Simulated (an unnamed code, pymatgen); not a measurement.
# The cell of Sr₂CuO₃ by five functionals, against the measured one

Sr₂CuO₃ (space group Immm, No. 71), a = 3.503 Å, b = 3.916 Å and c = 12.716 Å, as measured (Journal of Solid State Chemistry 82, 21 (1989)). The cell and the atoms were relaxed at zero pressure with five functionals in the unnamed code.

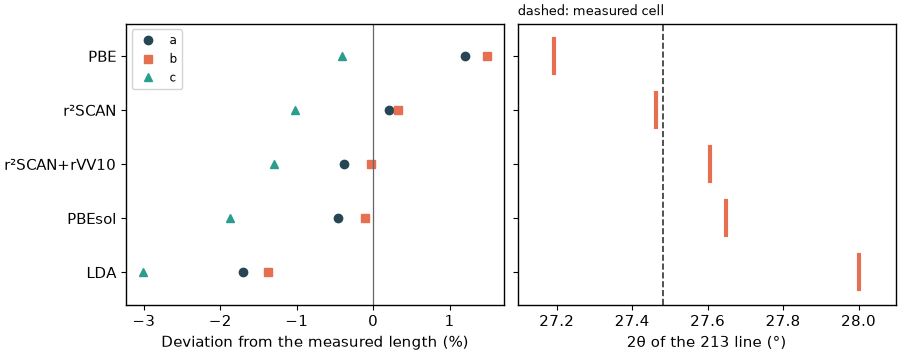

r²SCAN comes closest to the measured volume (−0.5 %); LDA gives the smallest cell (−6.0 %) and PBE the largest (+2.3 %). LDA, PBEsol and PBE follow in their usual order: LDA binds most strongly, PBE least. The dispersion correction in r²SCAN+rVV10 makes the cell's volume 1.2 % smaller than with r²SCAN alone, most of all along a. In a powder pattern that matters: with Mo Kα radiation (0.7107 Å) the (213) line stands at 27.48° for the measured cell and between 27.19° and 28.00° for the computed ones. The computed cells leave out thermal expansion and zero-point motion, which usually make a real cell slightly larger; the temperature of the measurement isn't recorded.

| functional | a (Å) | b (Å) | c (Å) | volume (%) |
| --- | --- | --- | --- | --- |
| measured | 3.503 | 3.916 | 12.716 |  |
| LDA | 3.444 | 3.862 | 12.334 | −6.0 |
| PBEsol | 3.487 | 3.912 | 12.479 | −2.4 |
| r²SCAN+rVV10 | 3.490 | 3.915 | 12.552 | −1.7 |
| r²SCAN | 3.511 | 3.929 | 12.586 | −0.5 |
| PBE | 3.545 | 3.974 | 12.665 | +2.3 |

What the underlying runs cost (Sr2CuO3), all on 4 threads of Arm Neoverse V2, shared host:

| program | run | level | atoms | k-mesh | cutoff | wall time |
| --- | --- | --- | --- | --- | --- | --- |
| pymatgen | X-ray powder pattern | – | – | – | – | 1.4 s |
| unnamed code | cell relaxation | PBEsol, spin-polarised | 6 | 10×10×10 | 420 eV | 2.9 min |
| unnamed code | cell relaxation | PBE, spin-polarised | 6 | 10×10×10 | 420 eV | 2.2 min |
| unnamed code | cell relaxation | LDA, spin-polarised | 6 | 10×10×10 | 420 eV | 2.3 min |
| unnamed code | cell relaxation | r2SCAN, spin-polarised | 6 | 10×10×10 | 500 eV | 4.3 min |
| unnamed code | cell relaxation | r2SCAN+rVV10, spin-polarised | 6 | 10×10×10 | 500 eV | 4.6 min |
